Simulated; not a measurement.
# LiLaO2 (P2_1/c): Li_i (6-fold void), q = −1, part 2 of 2

Wanted: the geometry of Li_i (6-fold void) at charge −1 in LiLaO2 (P2_1/c), and the states that it brings. We take a cell of 64 host atoms with 1 Li put in.

Plane-wave PAW DFT, PBEsol; relaxation and single points of a defect supercell at fixed charge in a uniform background.

So far: The starting structure; Relaxation, PBEsol.

### Step 3. Levels and charges at this geometry

Level of this step: plane-wave PAW DFT, PBEsol; single point of a charged defect supercell on the structure relaxed with PBEsol.

The relaxed structure is kept and the sampling changed to a 2×2×2 shifted mesh. This run also reports how far each state near the gap is spread, and the spin density at the nuclei.

The sampling is now a 2×2×2 shifted mesh.

qm1_M2.point/input.yaml

```yaml
crystal:
  checkpoint: "../qm1_M2.relax.run"
  host: checkpoint
total_charge: -1
basis:
  ecutwfc: 420
  xc_grid: 2
hamiltonian:
  xc: pbesol
kpoints:
  mp_grid: { grid: [2, 2, 2], shift: [0.5, 0.5, 0.5] }
magnetization:
  spin_polarized: true
  initial_magnetization: 2
  spin_locking: { lock_magnetization: hard }
scf:
  occupations: { method: fermi_dirac, width: 0.01 }
  max_iter: 100
output:
  forces: true
  eigenvalues: true
  charged_corrections:
    epsilon: [4.5, 4.58, 4.51]
    static_epsilon: [[20.94, 0.0, 1.74], [0.0, 19.87, 0.0], [1.74, 0.0, 23.55]]
    defect_position: [0.441262, 0.633824, 0.55312]
  eigenstates: { localisation: true }
  populations: true
  efg: {}
  band_densities: [{ bands: [v1, v1] }, { bands: [c1, c1] }]
  write_density: true
  write_potential: true
  volumetric_format: npy
checkpoint:
  read: "../qm1_M2.relax.run"
  write: "../qm1_M2.point.run"
  compress: false
  write_wavefunctions: false
  write_every: 100000
```

Started as:

```sh
$ dft run input.yaml --threads 4 --pin off --max-ram 7536MiB --backend cpu --events-out ev --progress --plain --runs-dir out
```

Numbers of over 12 decimals in the logs are rounded to 6 here.

The program printed:

```text
[...]
crystal.checkpoint: the structure is that of <dir>, a `relax` run, at its step 19: its result, under pbesol at a charge of -1 e; 65 atoms read, 0 with a starting moment; crystal.structure_sha256 for this input is
La: projections on atomic orbitals take those of the free atom [Kr 4d10] 4f0 5s2 5p6 5d1 6s2, of charge +0.00 (hamiltonian.pseudopotentials.projection_atoms); the dataset's partial waves leave at most 1.9e-5 of an orbital's norm unspanned inside its sphere
La: output.efg is read without spin–orbit coupling, which moves field gradients at and beside such atoms by some per cent and up to a factor of two; PAW files take it under magnetization.noncollinear and magnetization.spin_orbit
[...]
Crystal: 65 atoms, lattice volume = 819.245 Å³
Basis set: ecut = 420 eV, 16015 PW (Γ), exchange–correlation on 150×128×150 points (8 copies of the dense FFT grid, shifted against one another)
Bands: 276, of which v1, the nominal top of the filled ones, is band 210 counted from 1 (209 counted from 0)
Symmetry: 1 space group operations
[...]
k-points: 4 of 8 (time reversal used)
[...]
Stability of the state it starts from, as read at its close in the collinear treatment: not read negative (Ritz values of 1 − χ₀K, real part plus size of imaginary part, from 1.1 to 1.2, by its mixing steps under no symmetry); [...]
Starting moments: Σ|m| = 2 μB on 65 of 65 sites; this step starts from the density that it was given
[...]
iter 1 solved again at ethr=3.73e-6 eV; its pass at ethr=3.10e-3 eV (dr2=1.56e-2 eV) is discarded
[...]
SCF iter   9: F=-120065.825019 eV  HF=-120065.825019 eV  |F-HF|=1.03e-9  |Δ(HF+E_count)|=   8.02e-9  Δρ=3.15e-7 (↑3.15e-7 ↓2.80e-7)  dr2=2.72e-9  dr2_m=1.08e-10  M=2.000 μB ∫|m|=2.094 μB  ethr=2.51e-12  ⟨swp⟩=7.6  Hψ=10706  notcnv=0
SCF 1 converged in 9 iterations: F = -120065.825019 eV  dr2 = 2.72e-9
[...]
SCF converged after 9 iterations
[...]
Magnetization: 2.0000 μB (211.0000 up, 209.0000 down)
Absolute magnetization: 2.1016 μB (∫|ρ↑−ρ↓|, with the PAW one-centre terms)
[...]
Per-site moments (μB) at R_I (Å): [(0.000632901, 0.775159), (0.00135812, 0.795076), (0.000269782, 0.780982), [... 62 left out ...]
Free energy (F): -120065.825019 eV
[...]
Internal energy: -120065.825018 eV  (E = F + TS)
E sigma→0 (E₀):  -120065.825018 eV
Entropy (-TS):   -0.000000 eV (-0.000 meV/atom)
Fermi energy:    12.435370 (↑ 12.473359, ↓ 10.622867) eV
[...]
--- Forces (eV/Å), atoms counted from 1 ---
  atom   1  Li    -0.00356965    -0.01109536     0.00166477
  atom   2  Li    -0.00323602     0.01109374     0.00823390
  [... 14 atoms left out ...]
  atom  17  La     0.03353527     0.04613135     0.01900513
  [... 9 atoms left out ...]
  atom  27  La    -0.02812371     0.00336987     0.00815222
  [... 2 atoms left out ...]
  atom  30  La    -0.00108261     0.01511668    -0.01876272
  [... 9 atoms left out ...]
  atom  40  O     -0.03535955    -0.00565228     0.00343962
  [... 5 atoms left out ...]
  atom  46  O      0.03700669    -0.01643773    -0.02226909
  [... 5 atoms left out ...]
  atom  52  O     -0.02452157     0.00990883     0.00862387
  [... 4 atoms left out ...]
  atom  57  O     -0.00999004     0.00640597    -0.00021314
  [... 3 atoms left out ...]
  atom  61  O      0.01550303     0.01567858    -0.01652708
  [... 3 atoms left out ...]
  atom  65  Li     0.01234018    -0.00511507     0.00420294
  max |Σ_I F_I| component: 1.23e-5 eV/Å
--- PAW observables at the nuclei: V_zz in 10²¹ V/m², potentials from the cell's mean, atoms counted from 1 ---
  atom   1  Li V_zz =    +0.064980   η = 0.9991   by run symmetry: allowed
            electrostatic potential = -174.391253 V   contact ρ = 93.165812 e/Å³   contact ρ_s (e/Å³): all electrons +0.005138, valence +0.005129
  [... 30 lines on atoms farther from the defect left out ...]
  atom  17  La V_zz =    -8.401432   η = 0.3017   by run symmetry: allowed
[...]
atom  27  La V_zz =    -8.579825   η = 0.9318   by run symmetry: allowed
[...]
atom  30  La V_zz =    -9.219682   η = 0.8653   by run symmetry: allowed
[...]
atom  40  O  V_zz =    -1.016715   η = 0.6461   by run symmetry: allowed
[...]
atom  46  O  V_zz =    -0.948512   η = 0.1343   by run symmetry: allowed
[...]
atom  52  O  V_zz =    +2.139615   η = 0.7133   by run symmetry: allowed
[...]
atom  57  O  V_zz =    +1.655288   η = 0.5633   by run symmetry: allowed
[...]
atom  61  O  V_zz =    +1.503879   η = 0.1069   by run symmetry: allowed
[...]
atom  65  Li V_zz =    +0.136107   η = 0.6867   by run symmetry: allowed
[...]
--- Charged-cell corrections in eV (Makov–Payne, q = -1.000 e, ε = [4.500, 4.580, 4.510] of the electrons, [[20.940, 0.000, 1.740], [0.000, 19.870, 0.000], [1.740, 0.000, 23.550]] with the ions) ---
[...]
F Makov-Payne    = n/a  (the rows are of the electrons' constant alone; dft place-levels tells what screens the charge)
[...]
--- Band table (eV; the first three rows and the last of 8) ---
[...]
[... further k-points left out ...]
--- Löwdin populations: 65 sites ---
  site symbol       q [e]    m [muB]
     0     Li      2.2597     0.0024
     1     Li      2.2608     0.0030
  [... 14 atoms left out ...]
    16     La     10.3423     0.1380
  [... 9 atoms left out ...]
    26     La     10.2376     0.0223
  [... 2 atoms left out ...]
    29     La     10.2940     0.0534
  [... 9 atoms left out ...]
    39      O      6.6821     0.0005
  [... 5 atoms left out ...]
    45      O      6.6695    -0.0032
  [... 5 atoms left out ...]
    51      O      6.8074     0.0013
  [... 4 atoms left out ...]
    56      O      6.8156     0.0032
  [... 3 atoms left out ...]
    60      O      6.7178     0.0056
  [... 3 atoms left out ...]
    64     Li      2.2591     0.0018
  spilling = 0.004776 (of n_electrons = 420.000000)
--- Band densities, each state counted as filled ---
  window                                       electrons  max residual (eV)  cut levels
  bands: [v1, v1]                    1.000000 + 1.000000             4.9e-4           0
  bands: [c1, c1]                    1.000000 + 1.000000             4.8e-4           0
```

Elapsed: 3 min, on 4 threads of Arm Neoverse V2, shared host; peak memory 4.9 GiB; 12 min of CPU time.

Under PBEsol at a 2×2×2 shifted mesh the largest force component on this structure is 0.08 eV/Å.

States next to the filling edge at the first k-point, on the run's own zero (eigenstates.tsv). The participation number counts the atoms that a state is spread over, of 65; bands count from 0.

| spin | band | energy (eV) | occupation | participation | largest share on | share |
| --- | --- | --- | --- | --- | --- | --- |
| down | 203 | 8.386 | 1.00 | 29.9 | O34 | 0.07 |
| down | 204 | 8.422 | 1.00 | 33.6 | O41 | 0.06 |
| down | 205 | 8.447 | 1.00 | 30.4 | O54 | 0.08 |
| down | 206 | 8.486 | 1.00 | 26.9 | O52 | 0.08 |
| down | 207 | 8.578 | 1.00 | 31.4 | O41 | 0.06 |
| down | 208 | 8.603 | 1.00 | 28.5 | O63 | 0.07 |
| down | 209 | 12.691 | 0.00 | 32.8 | La28 | 0.07 |
| down | 210 | 12.726 | 0.00 | 36.7 | La17 | 0.06 |
| down | 211 | 12.796 | 0.00 | 38.7 | La23 | 0.06 |
| down | 212 | 12.818 | 0.00 | 41.2 | La29 | 0.05 |
| down | 213 | 12.921 | 0.00 | 37.8 | La20 | 0.06 |
| up | 205 | 8.439 | 1.00 | 30.1 | O54 | 0.08 |
| up | 206 | 8.476 | 1.00 | 27.6 | O52 | 0.07 |
| up | 207 | 8.571 | 1.00 | 31.4 | O41 | 0.06 |
| up | 208 | 8.597 | 1.00 | 28.4 | O63 | 0.07 |
| up | 209 | 12.152 | 1.00 | 16.6 | La22 | 0.14 |
| up | 210 | 12.344 | 1.00 | 20.9 | La22 | 0.12 |
| up | 211 | 12.717 | 0.00 | 38.1 | La23 | 0.07 |
| up | 212 | 12.753 | 0.00 | 35.7 | La29 | 0.07 |
| up | 213 | 12.770 | 0.00 | 40.2 | La31 | 0.05 |
| up | 214 | 12.908 | 0.00 | 35.2 | La27 | 0.06 |
| up | 215 | 12.930 | 0.00 | 36.7 | La20 | 0.06 |

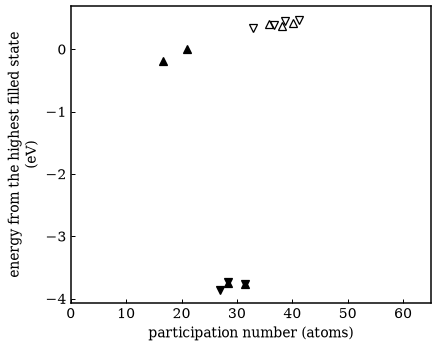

States next to the filling edge at the first k-point: energy against spread. Filled marks are occupied, open marks empty; triangles up and down are the spins.

Under PBEsol at the first k-point of a 2×2×2 shifted mesh, the highest filled state is spin up, spread over 21 of 65 atoms, and the lowest empty one, 0.35 eV above it, is spin down, spread over 33 of 65 atoms.

Valence electrons by atom (Löwdin), nearest atoms first, with the excess over far atoms of the same element, which can also hold differences between inequivalent host sites (the log counts sites from 0):

| atom | distance from the centre (Å) | electrons | excess |
| --- | --- | --- | --- |
| Li65 | 1.83 | 2.259 | -0.002 |
| O52 | 1.95 | 6.807 | 0.104 |
| La30 | 2.03 | 10.294 | -0.009 |
| O61 | 2.07 | 6.718 | 0.014 |
| La17 | 2.11 | 10.342 | 0.039 |
| O46 | 2.15 | 6.669 | -0.034 |
| O40 | 2.50 | 6.682 | -0.022 |
| Li1 | 2.53 | 2.260 | -0.001 |

The largest moments in the atoms' spheres: La22 0.11, La28 0.06, La31 0.06, La19 0.05, La25 0.04, La17 0.03 μB.

Isotropic hyperfine couplings from the contact spin densities (Fermi contact term with core polarisation, no dipolar part), the largest:

| atom | isotope | distance from the centre (Å) | contact spin density (e/Å³) | A (MHz) |
| --- | --- | --- | --- | --- |
| La31 | 139La | 5.22 | -0.273 | -12.9 |
| La25 | 139La | 4.94 | 0.257 | 12.1 |
| La28 | 139La | 4.18 | -0.249 | -11.7 |
| Li4 | 7Li | 5.54 | 0.0775 | 10.0 |
| La17 | 139La | 2.11 | -0.190 | -9.0 |
| La26 | 139La | 5.58 | -0.108 | -5.1 |
| O56 | 17O | 3.71 | 0.0850 | -3.8 |
| O60 | 17O | 4.70 | 0.0828 | -3.7 |
| Li16 | 7Li | 5.68 | 0.0277 | 3.6 |
| La24 | 139La | 4.74 | -0.0597 | -2.8 |

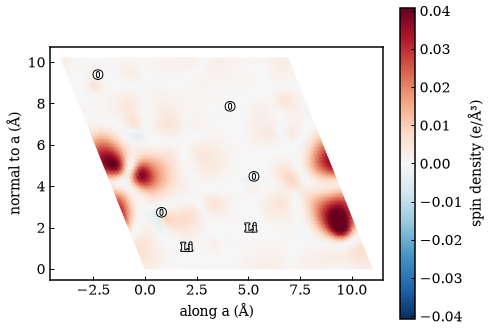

Spin density in the ac plane at fractional y = 0.634, through the centre, with atoms of Li and O within 0.45 Å of it.

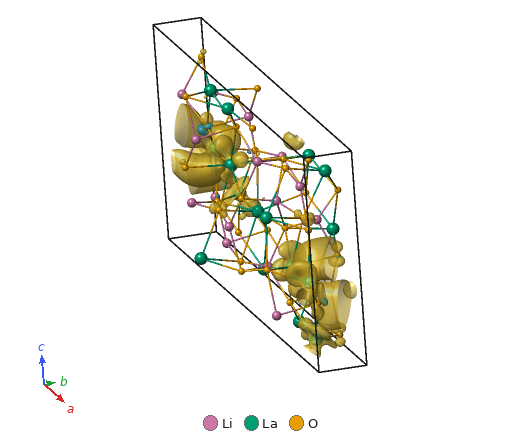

Surfaces of spin density = ±0.012 e/Å³, which hold about 50 % of the integral of its size. The two colours are the two signs.

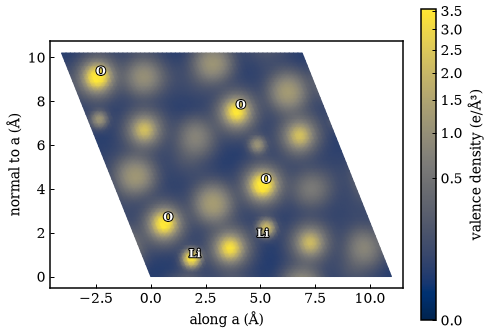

Valence density in the ac plane at fractional y = 0.634, through the centre, with atoms of Li and O within 0.45 Å of it. It is the smooth field of the valence electrons, not physical close to the nuclei. The colour scale is stretched toward low values.

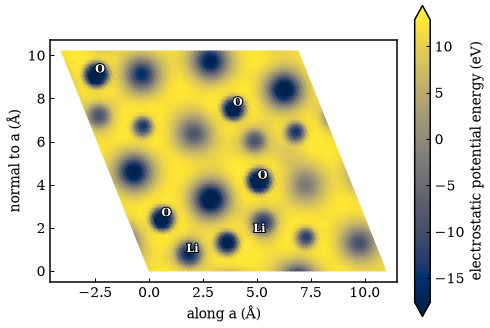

Electrostatic potential energy in the ac plane at fractional y = 0.634, through the centre, with atoms of Li and O within 0.45 Å of it. With pseudopotentials it is smooth inside the atoms' cores, unlike the true potential.

### Step 4. Summary of results

| Item | Value |
| --- | --- |
| charge | −1 |
| total moment | 2.00 μB, locked in the input |
| energy gained in the first finished relaxation of this state as set up | 4.67 eV, from the start as set up |
| largest displacement from the places given at the start | 1.83 Å |
| neighbours of Li65 | O 1.93, O 1.96, O 1.99, O 2.07, Li 2.14, Li 2.54, Li 2.60 Å |
| highest filled state at the first k-point | spin up, spread over 21 of 65 atoms |
| lowest empty state at the first k-point | 0.35 eV above it, spin down, spread over 33 of 65 atoms |

**Reading.** At charge −1 the cell relaxes by 4.67 eV from its start (a figure that depends in part on that start) in its first finished relaxation; after the last one (PBEsol) atoms stand up to 1.83 Å from the places given at the start; at the first k-point the highest filled state is spread over 21 of 65 atoms and the lowest empty one lies 0.35 eV above it. The energy fell by 4.669 eV from the randomly displaced start; against the sites as typed, Li65 ends farthest off, by 1.83 Å, once the mean shift is taken out. Li65 ends 1.83 Å from where it was put, so the defect's name tells the start alone. Under PBEsol the spin or a carrier reads as spread out; as far as it is, those hyperfine couplings shrink as the cell grows and aren't those of a centre alone. Limits: PBEsol makes the gap too small and tends to spread out bound carriers; spin–orbit coupling, which can matter with heavy atoms, is left out.

[Logs are printed without paths, hosts, clocks, repeated set-up lines and the standing remarks that a program may print on its own settings, such as how far it seeks lower states.]

[Hosts, paths, dates, database ids (printed as entryN), source tags and the programs' standing remarks are cut or masked in the printed files.]

[A defect's name tells the site on which it was built; relaxed atoms can leave that site.]

[For some hosts the program warned that the k-mesh of the response run may be too coarse for force constants and the static dielectric constant; such warnings are not shown here.]
